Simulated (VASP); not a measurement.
## Lattice vibrations of K2CdSe2O6

Wanted: whether K2CdSe2O6 is dynamically stable, and its vibrational spectrum. The start is a cell from a database of measured crystal structures.

Program: VASP 6.6.1. Level of theory: PBEsol; plane waves and PAW (Cd, Se, K_pv, O). Results are calculated unless marked as measured.

**1. The starting structure**

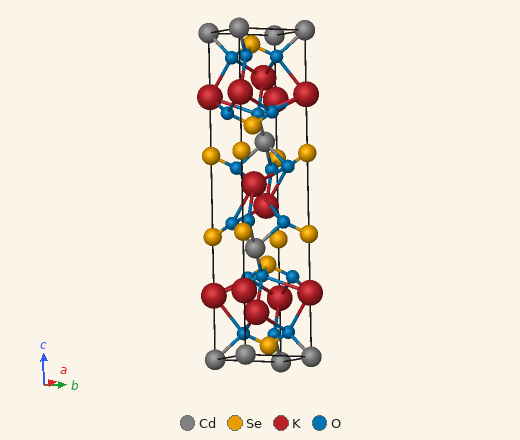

The starting structure, seen slightly off an axis (cadmium grey, selenium orange, potassium red, oxygen blue). This picture shows the conventional cell, with its axes. Bonds to atoms that aren't drawn are left out. Some periodic images of atoms are drawn too.

Coordinates:

```cif
data_structure
_symmetry_space_group_name_H-M 'P 1'
_symmetry_Int_Tables_number 1
_cell_length_a 7.1214
_cell_length_b 7.1214
_cell_length_c 7.1214
_cell_angle_alpha 47.159
_cell_angle_beta 47.159
_cell_angle_gamma 47.159
_cell_volume 177.56
loop_
_atom_site_label
_atom_site_type_symbol
_atom_site_fract_x
_atom_site_fract_y
_atom_site_fract_z
_atom_site_occupancy
Cd1 Cd 0.00000 0.00000 0.00000 1
Se2 Se 0.37603 0.37603 0.37603 1
Se3 Se 0.62397 0.62397 0.62397 1
K4 K 0.19607 0.19607 0.19607 1
K5 K 0.80393 0.80393 0.80393 1
O6 O 0.25804 0.25804 0.72374 1
O7 O 0.72374 0.25804 0.25804 1
O8 O 0.25804 0.72374 0.25804 1
O9 O 0.27626 0.74196 0.74196 1
O10 O 0.74196 0.74196 0.27626 1
O11 O 0.74196 0.27626 0.74196 1
```

**2. Relax the host**

The later steps need the crystal at this functional's own lattice; a raised cutoff keeps the stress reliable while the cell changes.

File INCAR:

```
SYSTEM = K2CdSe2O6
PREC = Normal
ENCUT = 520
EDIFF = 1E-05
NELM = 120
ISMEAR = 0
SIGMA = 0.05
LREAL = Auto
ALGO = Fast
GGA = PS
NBANDS = 48
LORBIT = 11
LWAVE = .FALSE.
LCHARG = .FALSE.
KPAR = 2
NCORE = 2
LASPH = .TRUE.
IBRION = 2
NSW = 40
ISIF = 3
EDIFFG = -0.03
POTIM = 0.4
```

File POSCAR:

```
K2CdSe2O6
1.0
    2.8487500000      1.6447265794      6.3162000000
   -2.8487500000      1.6447265794      6.3162000000
    0.0000000000     -3.2894531587      6.3162000000
Cd Se K O
1 2 2 6
Direct
    0.0000000000      0.0000000000      0.0000000000
    0.3760333333      0.3760333333      0.3760333333
    0.6239666667      0.6239666667      0.6239666667
    0.1960733333      0.1960733333      0.1960733333
    0.8039266667      0.8039266667      0.8039266667
    0.2580400000      0.2580400000      0.7237400000
    0.7237400000      0.2580400000      0.2580400000
    0.2580400000      0.7237400000      0.2580400000
    0.2762600000      0.7419600000      0.7419600000
    0.7419600000      0.7419600000      0.2762600000
    0.7419600000      0.2762600000      0.7419600000
```

File KPOINTS:

```
Automatic mesh
0
Gamma
3 3 3
0 0 0
```

Potentials, in the order of the species: Cd, Se, K_pv and O (PBE family, release 64).

Run with:

```console
mpirun -np 4 vasp_std
```

The program printed:

```text
[banner, memory and clock lines left out]
running    4 mpi-ranks, on    1 nodes
 distrk:  each k-point on    2 cores,    2 groups
 distr:  one band on    2 cores,    1 groups

 POSCAR found type information on POSCAR CdSeK O
 POSCAR found :  4 types and      11 ions
|                                                                             |
|               ----> ADVICE to this user running VASP <----                  |
|                                                                             |
|     You enforced a specific xc type in the INCAR file but a different       |
|     [... a line on the potential file left out ...]
|     I HOPE YOU KNOW WHAT YOU ARE DOING!                                     |
|                                                                             |

 LDA part: xc-table for (Slater+PW92), standard interpolation
 POSCAR, INCAR and KPOINTS ok, starting setup
 FFT: planning ... GRIDC
 FFT: planning ... GRID_SOFT
 FFT: planning ... GRID
 WAVECAR not read
 entering main loop
       N       E                     dE             d eps       ncg     rms          rms(c)
DAV:   1     0.626785161355E+03    0.62679E+03   -0.35773E+04   576   0.146E+03
DAV:   2    -0.331337196653E+01   -0.63010E+03   -0.60585E+03   696   0.367E+02
DAV:   3    -0.657099169087E+02   -0.62397E+02   -0.61949E+02   688   0.121E+02
DAV:   4    -0.668434360016E+02   -0.11335E+01   -0.11296E+01   704   0.166E+01
DAV:   5    -0.668550683339E+02   -0.11632E-01   -0.11631E-01   688   0.169E+00    0.269E+01
RMM:   6    -0.567568706401E+02    0.10098E+02   -0.40450E+01   576   0.220E+01    0.147E+01
RMM:   7    -0.566945727217E+02    0.62298E-01   -0.30093E+00   576   0.659E+00    0.688E+00
RMM:   8    -0.565868315604E+02    0.10774E+00   -0.58339E-01   576   0.350E+00    0.285E+00
RMM:   9    -0.565879183627E+02   -0.10868E-02   -0.10238E-01   578   0.154E+00    0.465E-01
RMM:  10    -0.565882423987E+02   -0.32404E-03   -0.59975E-02   579   0.813E-01    0.423E-01
RMM:  11    -0.565876722130E+02    0.57019E-03   -0.68609E-03   577   0.338E-01    0.105E-01
RMM:  12    -0.565877968239E+02   -0.12461E-03   -0.25902E-03   576   0.195E-01    0.478E-02
RMM:  13    -0.565877640517E+02    0.32772E-04   -0.55247E-04   577   0.760E-02    0.145E-02
RMM:  14    -0.565877738456E+02   -0.97939E-05   -0.10236E-04   475   0.325E-02    0.980E-03
RMM:  15    -0.565877751117E+02   -0.12661E-05   -0.87612E-06   359   0.113E-02
   1 F= -.56587775E+02 E0= -.56587775E+02  d E =-.565878E+02
 curvature:   0.00 expect dE= 0.000E+00 dE for cont linesearch  0.000E+00
 trial: gam= 0.00000 g(F)=  0.418E+00 g(S)=  0.122E+00 ort = 0.000E+00 (trialstep = 0.100E+01)
 search vector abs. value=  0.540E+00
 bond charge predicted
       N       E                     dE             d eps       ncg     rms          rms(c)
DAV:   1    -0.565756109951E+02    0.12163E-01   -0.70226E+01   576   0.450E+01    0.686E+00
RMM:   2    -0.564220256651E+02    0.15359E+00   -0.27235E+00   576   0.876E+00    0.298E+00
RMM:   3    -0.563964675171E+02    0.25558E-01   -0.27636E-01   576   0.272E+00    0.162E+00
RMM:   4    -0.563844138541E+02    0.12054E-01   -0.40497E-02   576   0.967E-01    0.580E-01
RMM:   5    -0.563839543233E+02    0.45953E-03   -0.62737E-03   577   0.402E-01    0.173E-01
RMM:   6    -0.563838892227E+02    0.65101E-04   -0.17996E-03   579   0.176E-01    0.884E-02
RMM:   7    -0.563838761757E+02    0.13047E-04   -0.32584E-04   583   0.904E-02    0.209E-02
RMM:   8    -0.563838809424E+02   -0.47666E-05   -0.71283E-05   479   0.329E-02
   2 F= -.56383881E+02 E0= -.56383881E+02  d E =0.203894E+00
[...]
3 F= -.56678650E+02 E0= -.56678650E+02  d E =-.908746E-01
[...]
4 F= -.56678641E+02 E0= -.56678641E+02  d E =-.908659E-01
[...]
5 F= -.56679594E+02 E0= -.56679594E+02  d E =-.953155E-03
 trial-energy change:   -0.000953  1 .order   -0.000981   -0.001312   -0.000650
 step:   1.7164(harm=  1.7164)  dis= 0.00432  next Energy=   -56.679940 (dE=-0.130E-02)
 bond charge predicted
       N       E                     dE             d eps       ncg     rms          rms(c)
DAV:   1    -0.566803684983E+02   -0.77575E-03   -0.19017E-01   592   0.224E+00    0.201E-01
RMM:   2    -0.566800055382E+02    0.36296E-03   -0.53585E-03   576   0.371E-01    0.110E-01
RMM:   3    -0.566799650392E+02    0.40499E-04   -0.50196E-04   576   0.116E-01    0.494E-02
RMM:   4    -0.566799447867E+02    0.20252E-04   -0.93811E-05   572   0.486E-02    0.323E-02
RMM:   5    -0.566799462197E+02   -0.14330E-05   -0.18024E-05   365   0.203E-02
   6 F= -.56679946E+02 E0= -.56679946E+02  d E =-.130522E-02
 curvature:  -0.85 expect dE=-0.390E-03 dE for cont linesearch -0.921E-05
 trial: gam= 0.17193 g(F)=  0.179E-03 g(S)=  0.279E-03 ort = 0.127E-03 (trialstep = 0.104E+01)
 search vector abs. value=  0.546E-03
 reached required accuracy - stopping structural energy minimisation
```

Run time: 27 s. Hardware: 4 MPI ranks of Intel Xeon 6975P-C (Granite Rapids), shared host; peak memory 0.79 GiB.

The logs omit lines about the potential files and the build; timing stands in the text.

From OUTCAR (step 2):

```text
ion  position               nearest neighbor table
   1  0.000  0.000  0.000-   7 2.32   8 2.32   9 2.32  11 2.32  10 2.32   6 2.32   4 3.72   5 3.72
                             5 4.19   4 4.19   5 4.19   5 4.19   4 4.19   4 4.19
   2  0.376  0.376  0.376-   7 1.69   8 1.69   6 1.69   4 3.41   5 3.75   5 3.75   5 3.75
   3  0.624  0.624  0.624-   9 1.69  11 1.69  10 1.69   5 3.41   4 3.75   4 3.75   4 3.75
   4  0.196  0.196  0.196-   6 2.82   7 2.82   8 2.82  10 3.05  10 3.05  11 3.05   9 3.05  11 3.05
                             9 3.05   2 3.41   5 3.47   5 3.47   5 3.47   1 3.72   3 3.75   3 3.75
   5  0.804  0.804  0.804-  10 2.82   9 2.82  11 2.82   6 3.05   6 3.05   7 3.05   8 3.05   7 3.05
                             8 3.05   3 3.41   4 3.47   4 3.47   4 3.47   1 3.72   2 3.75   2 3.75
   6  0.258  0.258  0.724-   2 1.69   1 2.32   4 2.82   5 3.05   5 3.05
   7  0.724  0.258  0.258-   2 1.69   1 2.32   4 2.82   5 3.05   5 3.05
   8  0.258  0.724  0.258-   2 1.69   1 2.32   4 2.82   5 3.05   5 3.05
   9  0.276  0.742  0.742-   3 1.69   1 2.32   5 2.82   4 3.05   4 3.05
  10  0.742  0.742  0.276-   3 1.69   1 2.32   5 2.82   4 3.05   4 3.05
  11  0.742  0.276  0.742-   3 1.69   1 2.32   5 2.82   4 3.05   4 3.05

  LATTYP: Found a trigonal (rhomboedric) cell.
 ALAT       =     7.1214383746
 COS(alpha) =     0.6799607595

 Subroutine GETGRP returns: Found 12 space group operations
 (whereof 12 operations were pure point group operations)

The static configuration has the point symmetry D_3d.

 Found      6 irreducible k-points:

   k-points           NKPTS =      6   k-points in BZ     NKDIM =      6   number of bands    NBANDS=     48

   dimension x,y,z NGX =    40 NGY =   40 NGZ =   40
   dimension x,y,z NGXF=    80 NGYF=   80 NGZF=   80

   ENCUT  =  520.0 eV  38.22 Ry    6.18 a.u.  13.24 13.24 13.24*2*pi/ulx,y,z

   NELECT =      74.0000    total number of electrons

 k-points in reciprocal lattice and weights: Automatic mesh
   0.00000000  0.00000000  0.00000000       0.037
   0.33333333 -0.00000000  0.00000000       0.222
   0.33333333  0.33333333  0.00000000       0.222
  -0.33333333  0.33333333  0.00000000       0.222
   0.33333333  0.33333333  0.33333333       0.074
  -0.33333333  0.33333333  0.33333333       0.222

 average (electrostatic) potential at core
       1 -39.2392       2 -59.5624       3 -59.5624       4 -12.0934       5 -12.0934
       6 -74.1754       7 -74.1754       8 -74.1754       9 -74.1754      10 -74.1754
      11 -74.1754

 E-fermi :  -0.1319

 k-point     1 :       0.0000    0.0000    0.0000
  band No.  band energies     occupation
    ...
     33      -0.8180      2.00000
     34      -0.8158      2.00000
     35      -0.6560      2.00000
     36      -0.6560      2.00000
     37      -0.6426      2.00000
     38       3.3463      0.00000
     39       4.0566      0.00000
     40       4.0566      0.00000
     41       4.6217      0.00000
     42       5.3321      0.00000
    ...

 k-point     2 :       0.3333   -0.0000    0.0000
  band No.  band energies     occupation
    ...
     33      -1.0353      2.00000
     34      -1.0045      2.00000
     35      -0.9568      2.00000
     36      -0.6482      2.00000
     37      -0.5081      2.00000
     38       3.8750      0.00000
     39       4.1108      0.00000
     40       4.6551      0.00000
     41       5.4210      0.00000
     42       5.6944      0.00000
    ...

 k-point     3 :       0.3333    0.3333    0.0000
  band No.  band energies     occupation
    ...
     33      -1.0105      2.00000
     34      -0.9412      2.00000
     35      -0.9176      2.00000
     36      -0.5974      2.00000
     37      -0.5715      2.00000
     38       3.8582      0.00000
     39       4.2080      0.00000
     40       4.6846      0.00000
     41       5.3254      0.00000
     42       5.6701      0.00000
    ...

  Total       -0.0520261     -0.0520261      0.2722446      0.0000000      0.0000000      0.0000000
  in kB       -0.4650475     -0.4650475      2.4335223      0.0000000      0.0000000      0.0000000
  external PRESSURE =       0.5011424 kB  Pullay stress =       0.0000000 kB

  energy-cutoff  :      520.00
  volume of cell :      179.24
      direct lattice vectors                 reciprocal lattice vectors
     2.859032698  1.650663298  6.330028127     0.174884324  0.100969511  0.052659060
    -2.859032698  1.650663298  6.330028127    -0.174884324  0.100969511  0.052659060
    -0.000000000 -3.301326596  6.330028127     0.000000000 -0.201939023  0.052659060

 POSITION                                       TOTAL-FORCE (eV/Angst)
 -----------------------------------------------------------------------------------
     -2.85903      1.65066      6.33003         0.000000     -0.000000     -0.000000
     -0.00000      0.00000      7.12418         0.000000     -0.000000     -0.023955
     -0.00000      0.00000     11.86591         0.000000      0.000000      0.023955
     -0.00000      0.00000      3.72548         0.000000      0.000000      0.025125
     -0.00000      0.00000     15.26460         0.000000     -0.000000     -0.025125
     -0.00000     -1.55391      7.85280         0.000000     -0.015015      0.012039
      1.34572      0.77695      7.85280         0.013004      0.007508      0.012039
     -1.34572      0.77695      7.85280        -0.013004      0.007508      0.012039
     -1.34572     -0.77695     11.13728        -0.013004     -0.007508     -0.012039
     -0.00000      1.55391     11.13728         0.000000      0.015015     -0.012039
      1.34572     -0.77695     11.13728         0.013004     -0.007508     -0.012039
 -----------------------------------------------------------------------------------
    total drift:                                0.000000      0.000000     -0.000000

  FREE ENERGIE OF THE ION-ELECTRON SYSTEM (eV)
  ---------------------------------------------------
  free  energy   TOTEN  =       -56.6799462197 eV

  energy  without entropy=      -56.6799462197  energy(sigma->0) =      -56.67994622

 reached required accuracy - stopping structural energy minimisation

 total charge
# of ion       s       p       d       tot
------------------------------------------
    1        0.307   0.253   9.658  10.218
    2        1.467   2.075   0.397   3.939
    3        1.467   2.075   0.397   3.939
    4        0.060   6.079   0.069   6.208
    5        0.060   6.079   0.069   6.208
    6        1.579   3.412   0.000   4.991
    7        1.579   3.412   0.000   4.991
    8        1.579   3.412   0.000   4.991
    9        1.579   3.412   0.000   4.991
   10        1.579   3.412   0.000   4.991
   11        1.579   3.412   0.000   4.991
--------------------------------------------------
tot         12.836  37.030  10.589  60.455

[... 3 further parts left out ...]
```

CONTCAR:

```
K2CdSe2O6
   1.00000000000000
     2.8590326979303371    1.6506632978184066    6.3300281272249315
    -2.8590326979303371    1.6506632978184066    6.3300281272249315
    -0.0000000000000000   -3.3013265955362341    6.3300281272248737
  Cd              Se              K               O
     1     2     2     6
Direct
     0.0000000000000000    1.0000000000000000    0.0000000000000000
     0.3751524469918456    0.3751524469918456    0.3751524469918464
     0.6248475530081543    0.6248475530081543    0.6248475530081535
     0.1961802724637112    0.1961802724637112    0.1961802724637112
     0.8038197275362888    0.8038197275362888    0.8038197275362889
     0.2566239736408006    0.2566239736408006    0.7273155793715704
     0.7273155793715701    0.2566239736408014    0.2566239736408005
     0.2566239736408014    0.7273155793715701    0.2566239736408005
     0.2726844206284299    0.7433760263591986    0.7433760263591997
     0.7433760263591995    0.7433760263591995    0.2726844206284295
     0.7433760263591987    0.2726844206284299    0.7433760263591997
```

The gap is read on the k-mesh alone, so it is an upper bound where the band edges lie off the mesh. The PAW data sets were made with PBE, which is usual practice but a small mismatch for other functionals. The run keeps the 12 symmetry operations of its start, so it cannot find a distortion of lower symmetry.

The steps of the relaxation:

```csv
step,energy less that of the first step (eV),largest force (eV/Å),pressure (GPa),volume (Å³)
1,0.0000,1.4680,2.99,177.56
2,0.2039,2.5139,-4.98,183.82
3,-0.0909,0.0671,-0.19,179.68
4,-0.0909,0.0762,-0.09,179.64
5,-0.0918,0.0419,0.00,179.44
6,-0.0922,0.0251,0.05,179.24
```

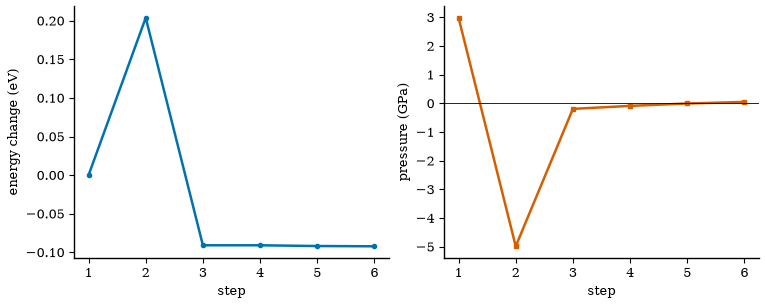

Energy and pressure along the relaxation.

```csv
"conventional cell, symmetrised",before,after,change
a (Å),5.698,5.718,+0.4 %
b (Å),5.698,5.718,+0.4 %
c (Å),18.949,18.990,+0.2 %
volume (Å³/atom),16.14,16.29,+0.9 %
```

The atoms that moved most (Å, as changes of fractional coordinates times the final cell):

```
atom      dx      dy      dz  length
 O10   0.000   0.016  -0.005   0.017
  O6   0.000  -0.016   0.005   0.017
  O9  -0.014  -0.008  -0.005   0.017
 O11   0.014  -0.008  -0.005   0.017
  O8  -0.014   0.008   0.005   0.017
  O7   0.014   0.008   0.005   0.017
 Se3   0.000   0.000   0.017   0.017
 Se2   0.000   0.000  -0.017   0.017
```

Final coordinates:

```
Cd Se K O
1.0
     2.85903    1.65066    6.33003
    -2.85903    1.65066    6.33003
     0.00000   -3.30133    6.33003
Cd Se K O
1 2 2 6
Direct
  0.00000 0.00000 0.00000
  0.37515 0.37515 0.37515
  0.62485 0.62485 0.62485
  0.19618 0.19618 0.19618
  0.80382 0.80382 0.80382
  0.25662 0.25662 0.72732
  0.72732 0.25662 0.25662
  0.25662 0.72732 0.25662
  0.27268 0.74338 0.74338
  0.74338 0.74338 0.27268
  0.74338 0.27268 0.74338
```

A gap read on the k-mesh alone can miss the band edges.

Numbers from this step:

* electronic steps: 44
* electrons: 74
* free energy (TOTEN): -56.6799 eV
* Fermi energy: -0.1319 eV
* pressure: 0.05011 GPa
* metallic: no
* gap on the k-mesh: 3.773 eV
* least direct gap on the k-mesh: 3.989 eV

The run ended after 6 ionic steps, 0.092 eV below its first step, once forces and stress met EDIFFG = -0.03.

[end of part 1 of 4]

[Lines on the potential files, build, host, timing and source positions are cut from VASP's logs without a mark.]

[Logs are printed without paths, hosts, clocks, repeated set-up lines and the standing remarks that a program may print on its own settings, such as how far it seeks lower states.]

[Hosts, paths, dates, database ids (printed as entryN), source tags and the programs' standing remarks are cut or masked in the printed files.]

[Runs that stopped without an error message from VASP are left out.]
